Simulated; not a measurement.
# V_O (F centre) in SiO2 (P3_121), charge 0

Wanted: the geometry of V_O (F centre) at charge 0 in SiO2 (P3_121), and the states that it brings. We take a cell of 72 host atoms with 1 O taken out.

Method: plane-wave PAW DFT, PBE; relaxation and single points of a defect supercell.

**1. The starting structure**

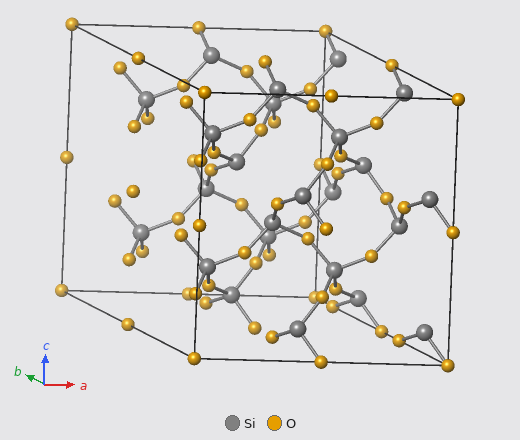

The starting structure, seen slightly off an axis (silicon grey, oxygen orange). Bonds to atoms that aren't drawn are left out. Some periodic images of atoms are drawn too.

The cell holds 71 atoms: 24 Si and 47 O. Its edges and angles: a = 10.042 Å, b = 10.042 Å, c = 11.019 Å, α = 90.0°, β = 90.0°, γ = 120.0°. It derives from SiO2 (space group P3_121). Nearest the centre at fractional (0.293, 0.421, 0.564): Si12 at 1.63 Å, Si27 at 1.63 Å, O6 at 2.63 Å, O31 at 2.65 Å, O30 at 2.65 Å, O13 at 2.65 Å, O7 at 2.68 Å, O17 at 2.68 Å.

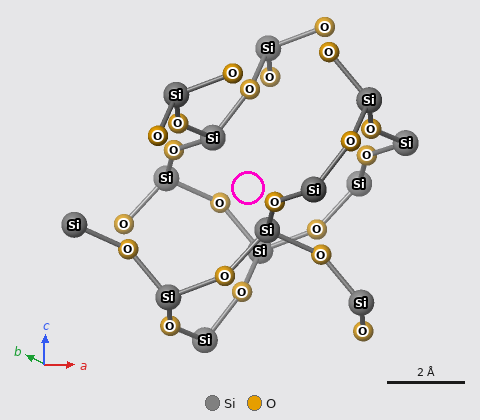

The atoms within 5 Å of the centre. A ring marks the centre wherever it is empty.

Structure file:

```xyz
71
Lattice="10.0421 0.0000 0.0000 -5.0210 8.6967 0.0000 0.0000 0.0000 11.0190" Properties=species:S:1:pos:R:3 pbc="T T T"
Si    2.3930    0.0000    1.8365
Si   -1.1965    2.0724    3.6730
Si    1.3140    2.2760    0.0000
O     1.4394    1.1116    1.1312
O     3.3386    0.6908    2.9677
O     2.7535    2.5460    4.8042
O     0.2430    1.8024    4.3783
O    -1.0711    3.2367    2.5418
O     0.8281    3.6576    0.7053
Si    2.3930    0.0000    7.3460
Si   -1.1965    2.0724    9.1825
Si    1.3140    2.2760    5.5095
O     1.4394    1.1116    6.6407
O     3.3386    0.6908    8.4772
O     2.7535    2.5460   10.3136
O     0.2430    1.8024    9.8878
O    -1.0711    3.2367    8.0513
Si   -0.1176    4.3483    1.8365
Si   -3.7070    6.4207    3.6730
Si   -1.1965    6.6243    0.0000
O    -1.0711    5.4599    1.1312
O     0.8281    5.0391    2.9677
O     0.2430    6.8943    4.8042
O    -2.2676    6.1507    4.3783
O    -3.5816    7.5851    2.5418
O    -1.6824    8.0059    0.7053
Si   -0.1176    4.3483    7.3460
Si   -3.7070    6.4207    9.1825
Si   -1.1965    6.6243    5.5095
O    -1.0711    5.4599    6.6407
O     0.8281    5.0391    8.4772
O     0.2430    6.8943   10.3136
O    -2.2676    6.1507    9.8878
O    -3.5816    7.5851    8.0513
O    -1.6824    8.0059    6.2148
Si    7.4140    0.0000    1.8365
Si    3.8245    2.0724    3.6730
Si    6.3351    2.2760    0.0000
O     6.4605    1.1116    1.1312
O     8.3597    0.6908    2.9677
O     7.7745    2.5460    4.8042
O     5.2640    1.8024    4.3783
O     3.9499    3.2367    2.5418
O     5.8492    3.6576    0.7053
Si    7.4140    0.0000    7.3460
Si    3.8245    2.0724    9.1825
Si    6.3351    2.2760    5.5095
O     6.4605    1.1116    6.6407
O     8.3597    0.6908    8.4772
O     7.7745    2.5460   10.3136
O     5.2640    1.8024    9.8878
O     3.9499    3.2367    8.0513
O     5.8492    3.6576    6.2148
Si    4.9035    4.3483    1.8365
Si    1.3140    6.4207    3.6730
Si    3.8245    6.6243    0.0000
O     3.9499    5.4599    1.1312
O     5.8492    5.0391    2.9677
O     5.2640    6.8943    4.8042
O     2.7535    6.1507    4.3783
O     1.4394    7.5851    2.5418
O     3.3386    8.0059    0.7053
Si    4.9035    4.3483    7.3460
Si    1.3140    6.4207    9.1825
Si    3.8245    6.6243    5.5095
O     3.9499    5.4599    6.6407
O     5.8492    5.0391    8.4772
O     5.2640    6.8943   10.3136
O     2.7535    6.1507    9.8878
O     1.4394    7.5851    8.0513
O     3.3386    8.0059    6.2148
```

Known beforehand: the electronic dielectric constant, (2.43, 2.43, 2.45), and the static one, (4.56, 4.56, 4.79), from a response run on this crystal (DFPT, PBE) at that run's own cell.

The cell's shortest repeat is 10.0 Å.

**2. Relaxation, PBE**

Each atom starts 0.05 Å or so off its site in a random direction. Forces are taken at the zone centre alone.

The input, q0.relax_smeared/input.yaml:

```yaml
crystal:
  lattice:
    - [5.02102743, 0.0, 0.0]
    - [-2.51051371, 4.3483373, 0.0]
    - [0.0, 0.0, 5.50947604]
  atoms:
    - { symbol: Si, position: [0.47658733, 0.0, 0.33333333] }
    - { symbol: Si, position: [0.0, 0.47658733, 0.66666667] }
    - { symbol: Si, position: [0.52341267, 0.52341267, 0.0] }
    - { symbol: O, position: [0.41449772, 0.25563541, 0.20531606] }
    - { symbol: O, position: [0.74436459, 0.15886231, 0.53864939] }
    - { symbol: O, position: [0.84113769, 0.58550228, 0.87198273] }
    - { symbol: O, position: [0.25563541, 0.41449772, 0.79468394] }
    - { symbol: O, position: [0.15886231, 0.74436459, 0.46135061] }
    - { symbol: O, position: [0.58550228, 0.84113769, 0.12801727] }
  supercell: [2, 2, 2]
  defects: [{ vacancy: 17 }]
basis:
  ecutwfc: 420
  xc_grid: 2
hamiltonian:
  xc: pbe
kpoints:
  mp_grid: { grid: [1, 1, 1] }
scf:
  occupations: { method: fermi_dirac, width: 0.01 }
  max_iter: 80
output:
  forces: true
  charged_corrections: { epsilon: [2.43, 2.43, 2.45], static_epsilon: [4.56, 4.56, 4.79] }
relax:
  f_tol: 0.01
  max_steps: 80
  random_displacement: { amplitude: 0.05, seed: 7 }
checkpoint:
  write: "../q0.relax_smeared.run"
  compress: false
  write_wavefunctions: true
  write_every: 100000
```

Command:

```sh
$ dft run input.yaml --threads 4 --pin off --max-ram 7536MiB --backend cpu --events-out ev --progress --plain --runs-dir out
```

Numbers of over 12 decimals in the logs are rounded to 6 here.

Output:

```text
[... repeated set-up lines and file paths are left out, and long positions are rounded to six places ...]
Engine: dft, x86_64-unknown-linux-gnu
Pseudopotentials: kind: paw
Pseudopotential: Si, paw, valence charge 4, recommended cutoff 420 eV (normal), Si.paw
Pseudopotential: O, paw, valence charge 6, recommended cutoff 420 eV (normal), O.paw
Functional definition: PBE
  parameter kappa = 0.804
  parameter beta = 0.066725
  exchange = pbe_x(kappa = kappa, mu = beta*pi^2/3)
  correlation = pbe_c(beta = beta)
Crystal: 71 atoms, lattice volume = 962.312 Å³
Basis set: ecut = 420 eV, 18793 PW (Γ), exchange–correlation on 144×144×150 points (8 copies of the dense FFT grid, shifted against one another)
Bands: 260, of which v1, the nominal top of the filled ones, is band 189 counted from 1 (188 counted from 0)
Symmetry: 1 space group operations
k-points: 1
Non-local potential: Si, projectors of the file, l = 0: 2, l = 1: 2, l = 2: 2
Non-local potential: O, projectors of the file, l = 0: 2, l = 1: 2, l = 2: 1
PAW form: soft (Blöchl's): semilocal exchange-correlation on the pseudo side does not see the compensation charge
PAW one-centre angular grid: Si, 110 points (default); XC on 64 Gauss nodes
PAW one-centre angular grid: O, 110 points (default); XC on 64 Gauss nodes
Initial density: superposition of atomic densities (neutral atoms: chi_scale 0, normalization atom), corrected by the library's trained network
Initial wavefunctions: pseudopotential atomic-orbital guess
Functional: x = pbe(κ = 0.804, μ = 0.219515), c = pbe(β = 0.066725)
SCF iter   1: F=—  HF=-42004.019385 eV  |F-HF|=—  |Δ(HF+E_count)|=         —  Δρ=1.96e-3  dr2=4.61e-2  ethr=1.77e-3  ⟨swp⟩=6.0  Hψ=1255  notcnv=0  defer=44
preconditioner: auto → Resta (q_TF=auto, 2.335 Å⁻¹)  ε∞=3.0  [insulator: Δε(μ)=3.723 eV  Ē_g=16.440 eV  σ=0.010 eV  W_gap=1.00  n_scr=212 (ndim 8)  ℏωp=23.3 eV  f_vac=0.147  D(μ)=0.00/eV (n_scr^D=0)  ε∞_Penn≈3.0]
SCF iter   2: F=—  HF=-42004.025265 eV  |F-HF|=—  |Δ(HF+E_count)|=   5.88e-3  Δρ=8.82e-4  dr2=9.76e-3  ethr=1.22e-5  ⟨swp⟩=3.0  Hψ=452  notcnv=0  defer=64
SCF iter   3: F=—  HF=-42004.028294 eV  |F-HF|=—  |Δ(HF+E_count)|=   3.03e-3  Δρ=3.57e-4  dr2=2.13e-3  ethr=2.58e-6  ⟨swp⟩=2.0  Hψ=344  notcnv=0  defer=64
SCF iter   4: F=—  HF=-42004.027966 eV  |F-HF|=—  |Δ(HF+E_count)|=   3.28e-4  Δρ=1.23e-4  dr2=1.71e-4  ethr=5.64e-7  ⟨swp⟩=2.0  Hψ=345  notcnv=0  defer=64
SCF iter   5: F=—  HF=-42004.028042 eV  |F-HF|=—  |Δ(HF+E_count)|=   7.62e-5  Δρ=6.70e-5  dr2=3.33e-5  ethr=4.52e-8  ⟨swp⟩=2.0  Hψ=408  notcnv=0  defer=64
SCF iter   6: F=—  HF=-42004.028042 eV  |F-HF|=—  |Δ(HF+E_count)|=   3.72e-7  Δρ=1.90e-5  dr2=2.97e-6  ethr=8.81e-9  ⟨swp⟩=2.0  Hψ=378  notcnv=0  defer=64
SCF iter   7: F=-42004.028044 eV  HF=-42004.028044 eV  |F-HF|=2.58e-7  |Δ(HF+E_count)|=   1.82e-6  Δρ=4.72e-6  dr2=2.66e-7  ethr=6.61e-10  ⟨swp⟩=4.0  Hψ=770  notcnv=0
SCF 1 converged in 7 iterations: F = -42004.028044 eV  dr2 = 2.66e-7
  greatest PAW one-centre occupation: 0.865 electrons in one spin orbital (limit 2), on the O atom at site 29 (counted from 0), in its partial waves of l = 0
relax step   1: F+E_penalty+E_count = -42004.02804438 eV  Δ(F+E_penalty+E_count) = +0.000e0 eV  max|allowed force component| = 3.448e0 eV/Å  Δτ_max = 0.0000 Å  (7 SCF iters, dr2 threshold 2.50e-6 eV, accepted)
[... the SCF cycles and remarks between the steps are left out from here to the last step ...]
relax step   2: F+E_penalty+E_count = -42006.13442521 eV  Δ(F+E_penalty+E_count) = -2.106e0 eV  max|allowed force component| = 1.966e0 eV/Å  Δτ_max = 0.1955 Å  (6 SCF iters, dr2 threshold 1.00e-4 eV, accepted)
relax step   3: F+E_penalty+E_count = -42007.33234792 eV  Δ(F+E_penalty+E_count) = -1.198e0 eV  max|allowed force component| = 5.864e-1 eV/Å  Δτ_max = 0.2000 Å  (6 SCF iters, dr2 threshold 1.00e-4 eV, accepted)
relax step   4: F+E_penalty+E_count = -42007.52995089 eV  Δ(F+E_penalty+E_count) = -1.976e-1 eV  max|allowed force component| = 4.682e-1 eV/Å  Δτ_max = 0.2000 Å  (6 SCF iters, dr2 threshold 3.06e-5 eV, accepted)
relax step   5: F+E_penalty+E_count = -42007.58595160 eV  Δ(F+E_penalty+E_count) = -5.600e-2 eV  max|allowed force component| = 1.119e-1 eV/Å  Δτ_max = 0.1188 Å  (6 SCF iters, dr2 threshold 1.95e-5 eV, accepted)
relax step   6: F+E_penalty+E_count = -42007.59032653 eV  Δ(F+E_penalty+E_count) = -4.375e-3 eV  max|allowed force component| = 5.345e-2 eV/Å  Δτ_max = 0.0618 Å  (7 SCF iters, dr2 threshold 7.82e-7 eV, accepted)
relax step   7: F+E_penalty+E_count = -42007.59106786 eV  Δ(F+E_penalty+E_count) = -7.413e-4 eV  max|allowed force component| = 1.844e-2 eV/Å  Δτ_max = 0.0198 Å  (7 SCF iters, dr2 threshold 1.79e-7 eV, accepted)
SCF iter   1: F=—  HF=-42007.592085 eV  |F-HF|=—  |Δ(HF+E_count)|=         —  Δρ=4.38e-4  dr2=1.16e-3  ethr=3.15e-6  ⟨swp⟩=5.0  Hψ=723  notcnv=0  defer=67
SCF iter   2: F=—  HF=-42007.591871 eV  |F-HF|=—  |Δ(HF+E_count)|=   2.14e-4  Δρ=2.37e-4  dr2=3.34e-4  ethr=3.06e-7  ⟨swp⟩=1.0  Hψ=299  notcnv=0  defer=67
SCF iter   3: F=—  HF=-42007.591803 eV  |F-HF|=—  |Δ(HF+E_count)|=   6.80e-5  Δρ=3.88e-5  dr2=8.23e-6  ethr=8.83e-8  ⟨swp⟩=2.0  Hψ=345  notcnv=0  defer=67
SCF iter   4: F=—  HF=-42007.591174 eV  |F-HF|=—  |Δ(HF+E_count)|=   6.29e-4  Δρ=1.88e-5  dr2=2.32e-6  ethr=2.18e-9  ⟨swp⟩=2.0  Hψ=382  notcnv=0  defer=67
SCF iter   5: F=-42007.591174 eV  HF=-42007.591174 eV  |F-HF|=1.23e-8  |Δ(HF+E_count)|=   1.27e-7  Δρ=3.71e-6  dr2=9.94e-8  ethr=2.65e-11  ⟨swp⟩=3.0  Hψ=1005  notcnv=0
SCF 8 converged in 5 iterations: F = -42007.591174 eV  dr2 = 9.94e-8
relax step   8: F+E_penalty+E_count = -42007.59117364 eV  Δ(F+E_penalty+E_count) = -1.058e-4 eV  max|allowed force component| = 4.739e-3 eV/Å  Δτ_max = 0.0089 Å  (5 SCF iters, accepted)
NSCF: frozen V_eff on 1 k-points
the band table was solved once a step of the walk had ended and its energy, with any forces and stress, was formed, with the checks that follow a solve (1201 applications of the Hamiltonian). They found nothing against the state; [...]
SCF converged after 5 iterations
Free energy (F): -42007.591174 eV
Harris-Foulkes:  -42007.591174 eV  (|F-HF|=1.23e-8)
Internal energy: -42007.591174 eV  (E = F + TS)
E sigma→0 (E₀):  -42007.591174 eV
Fermi energy:    5.000498 eV
--- Per-component energies (eV) ---
  E_band       = -1816.738151
  E_kinetic    = 9448.996000
  E_local      = -24239.328090  (includes V_loc(G=0)·N_el)
  E_nonlocal   = 2827.137090
  E_hartree    = 8762.667578
  E_xc         = -4817.629682
  E_vxc        = -5581.976369  (∫ρ·V_xc dr)
  E_paw        = -19786.719078  (= ΣΔE_a)
  E_vpaw       = -1797.027582  (= ΣTr[D̂ρ^β])
  E_aug_tail   = 0.121932  (compensation charges beyond the density's cutoff)
  E_ewald      = -14202.836924
  E_smearing   = -0.000000  (= −TS)
  E_closure    = -0.000000  (closes the sum)
  Σ components = -42007.591174   (vs F -42007.591174, Δ=0.00e0)
--- Forces (eV/Å), atoms counted from 1 ---
  atom   1  Si     0.00105207    -0.00058788    -0.00053215
  atom   2  Si    -0.00396907    -0.00018344    -0.00062389
  [... 3 atoms left out ...]
  atom   6  O     -0.00153346     0.00123334     0.00181612
  atom   7  O      0.00280494     0.00064863     0.00392255
  [... 4 atoms left out ...]
  atom  12  Si     0.00147869    -0.00009268    -0.00317783
  atom  13  O     -0.00235139     0.00269857     0.00008685
  [... 3 atoms left out ...]
  atom  17  O      0.00114186    -0.00060897    -0.00131424
  [... 4 atoms left out ...]
  atom  22  O     -0.00004497    -0.00046219     0.00021741
  [... 4 atoms left out ...]
  atom  27  Si    -0.00285276     0.00060796     0.00382863
  [... 2 atoms left out ...]
  atom  30  O      0.00210738    -0.00145104     0.00036303
  atom  31  O     -0.00044789    -0.00303061    -0.00473844
  [... 9 atoms left out ...]
  atom  41  O     -0.00019156    -0.00041149    -0.00205920
  [... 30 atoms left out ...]
  max |Σ_I F_I| component: 7.06e-5 eV/Å
--- Band table (eV) ---
  k-point 0: bands = ["-17.2747", "-16.8714", "-16.8613", "-16.8340", [... 252 left out ...] "13.4020", "13.4798", "13.5124", "13.5403"]
--- Relaxed structure (8 steps of the walk, 8 accepted, 0 SCFs on fresh bases) ---
  F+E_penalty+E_count = -42007.59117364 eV   max|allowed force component| = 4.739e-3 eV/Å
  atoms:
    - { symbol: Si, position: [0.238195, -0.005711, 0.167089] }
    - { symbol: Si, position: [-0.004962, 0.241194, 0.336969] }
    [... 3 atoms left out ...]
    - { symbol: O, position: [0.407813, 0.320925, 0.430501] }
    - { symbol: O, position: [0.110743, 0.219309, 0.426406] }
    [... 4 atoms left out ...]
    - { symbol: Si, position: [0.258461, 0.277661, 0.517879] }
    - { symbol: O, position: [0.225556, 0.128026, 0.599866] }
    [... 3 atoms left out ...]
    - { symbol: O, position: [0.085496, 0.364192, 0.722602] }
    [... 4 atoms left out ...]
    - { symbol: O, position: [0.382114, 0.589119, 0.265862] }
    [... 4 atoms left out ...]
    - { symbol: Si, position: [0.248515, 0.470145, 0.650239] }
    [... 2 atoms left out ...]
    - { symbol: O, position: [0.223896, 0.595101, 0.572582] }
    - { symbol: O, position: [0.382604, 0.565340, 0.752942] }
    [... 9 atoms left out ...]
    - { symbol: O, position: [0.890233, 0.288372, 0.417374] }
    [... 30 atoms left out ...]
```

Wall time 27 s (4 threads of Intel Xeon Platinum 8559C (Emerald Rapids), shared host); peak memory 1.1 GiB.

Step by step:

```
step  energy less that of the first step (eV)  largest force component (eV/Å)
   1                                   0.0000                          3.4475
   2                                  -2.1064                          1.9661
   3                                  -3.3043                          0.5864
   4                                  -3.5019                          0.4682
   5                                  -3.5579                          0.1119
   6                                  -3.5623                          0.0534
   7                                  -3.5630                          0.0184
   8                                  -3.5631                          0.0047
```

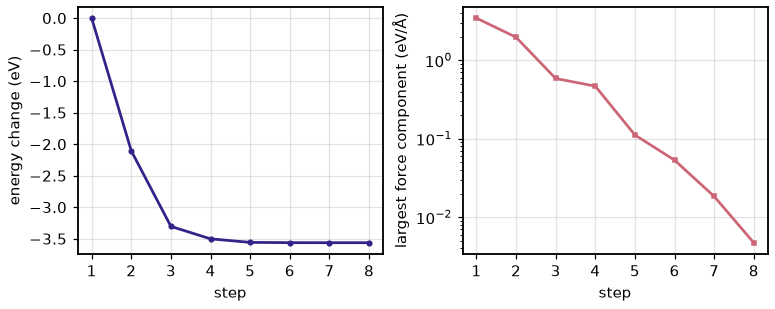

Energy and largest force along the relaxation.

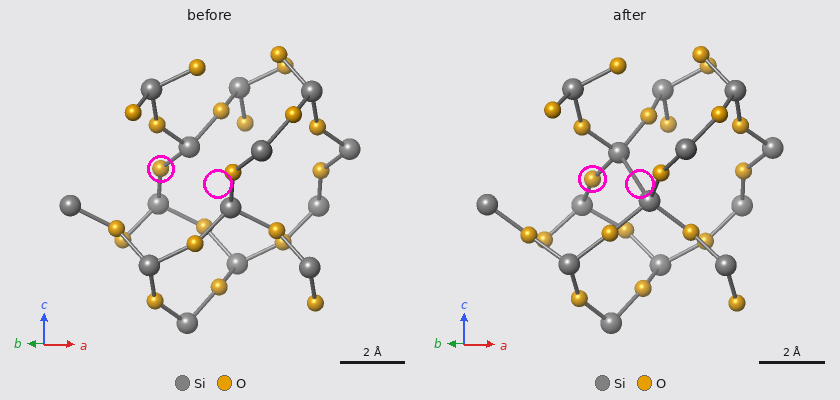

Before and after: the atoms that start within 5 Å of the centre. O30, which moves most, is ringed if it is among them. A ring with no atom in it marks the empty centre.

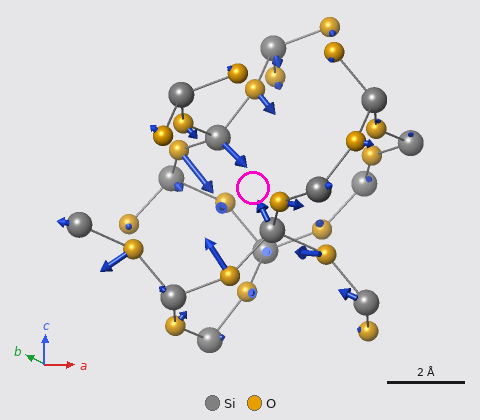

Displacements in the relaxation from the typed sites near the centre, exaggerated, the mean shift taken out; the longest in the cell stands for 0.54 Å. A ring marks the centre wherever it is empty.

The atoms that moved most (Å, from the sites as typed, ahead of the random displacement, the mean shift of all atoms taken out):

| atom | dx | dy | dz | length |
| --- | --- | --- | --- | --- |
| O30 | 0.329 | -0.281 | -0.331 | 0.545 |
| O7 | -0.234 | 0.109 | 0.321 | 0.412 |
| Si27 | 0.250 | -0.256 | -0.181 | 0.401 |
| O42 | -0.323 | 0.013 | 0.229 | 0.396 |
| O6 | -0.272 | 0.249 | -0.060 | 0.373 |
| O41 | -0.285 | -0.034 | -0.205 | 0.353 |
| O35 | 0.013 | -0.271 | 0.175 | 0.323 |
| O31 | 0.173 | -0.119 | -0.180 | 0.277 |

The largest force component ends at 0.0047 eV/Å, within the tolerance of 0.01 eV/Å. The energy fell by 3.56 eV, counted from the randomly displaced start.

Neighbours of the ideal centre at the end:

```
atom  distance (Å)
Si27         1.253
Si12         1.394
 O30         2.184
  O6         2.378
 O31         2.439
  O7         2.456
 O17         2.555
 O13         2.694
```

Among the atoms that came to bonding distance: Si12–Si27 2.46 Å (from 3.12).

(Continued in part 2 of 2.)

[Logs are printed without paths, hosts, clocks, repeated set-up lines and the standing remarks that a program may print on its own settings, such as how far it seeks lower states.]

[Hosts, paths, dates, database ids (printed as entryN), source tags and the programs' standing remarks are cut or masked in the printed files.]

[A defect's name tells the site on which it was built; relaxed atoms can leave that site.]

[For some hosts the program warned that the k-mesh of the response run may be too coarse for force constants and the static dielectric constant; such warnings are not shown here.]
